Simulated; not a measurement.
LiBH₂TeS: single-point calculation

- system: LiBH₂TeS
- method: RKS r2SCAN-D4/def2-TZVPP

The geometry is a minimum found at another level. The geometry comes from this level: PBE0-D4/def2-TZVP.

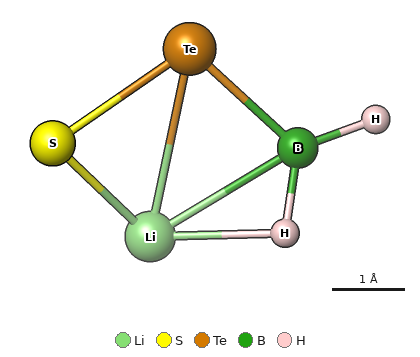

**Figure 1.** The structure as given in the input (ball-and-stick view, seen at a tilt). Sticks mark near contacts.

**Key numbers**

```tsv
quantity	value
outcome	converged
total energy	−19046.1217 eV
mean-field energy	−19046.0857 eV
dispersion energy	−0.0360 eV
SCF solution under orbital rotations	stable
hardware	2 threads of Arm Neoverse V1, 95 GiB of memory available, shared host
wall time	6.5 s (CPU time 12 s)
peak memory	0.21 GiB
```

**Input file**
```yaml
crystal:
  periodic: [false, false, false]
  atoms:
    - {symbol: Li, position_ang: [-1.637317, 0.106849, 0.174889]}
    - {symbol: S, position_ang: [-0.994419, 1.847396, 1.354357]}
    - {symbol: Te, position_ang: [0.890371, 1.316768, 0.028676]}
    - {symbol: B, position_ang: [0.625989, -0.695182, -0.419112]}
    - {symbol: H, position_ang: [1.426883, -1.224718, -1.123217]}
    - {symbol: H, position_ang: [-0.311508, -1.351113, -0.015593]}
basis:
  gaussian: {orbitals: def2-TZVPP}
hamiltonian: {xc: r2scan, dispersion: d4}
```

Launched with:
```bash
dft run in.yaml --threads 2 --pin off --events-out ev --progress --plain --max-ram 4352MiB
```

**Output**
```
Functional definition: r2SCAN
  name "r2SCAN"
  cite "Furness, Kaplan, Ning, Perdew & Sun, J. Phys. Chem. Lett. 11, 8208 (2020) doi:10.1021/acs.jpclett.0c02405"
  cite "Furness, Kaplan, Ning, Perdew & Sun, J. Phys. Chem. Lett. 11, 9248 (2020) doi:10.1021/acs.jpclett.0c03077"
  parent r2scan
  parameter k0 = 0.174
  parameter k1 = 0.065
  parameter a1 = 4.9479
  exchange = r2scan_x(k0 = k0, k1 = k1, a1 = a1)
  correlation = r2scan_c
1102 factors; their error is unknown
mean field evaluation 1: about -19037.6353 eV, gradient 5.2e1 eV
mean field evaluation 2: about -19022.0799 eV, gradient 8.7e1 eV
mean field evaluation 4: about -19046.1103 eV, gradient 5.7e0 eV
mean field evaluation 8: about -19046.2154 eV, gradient 2.1e-1 eV
mean field evaluation 16: about -19046.0857 eV, gradient 1.1e-3 eV
mean field -19046.08570944 eV, -699.9307399213 hartree, gradient 2.1e-5 eV, S^2 0.000000; 0 other end points of the search recorded, 0 dependent functions left out
reference -19046.08572429 eV, -699.9307404670 hartree; 25, 25 occupied and 145, 145 virtual orbitals, 1102 factors
Total energy: -19046.12173813 eV, -699.9320639514 hartree
```
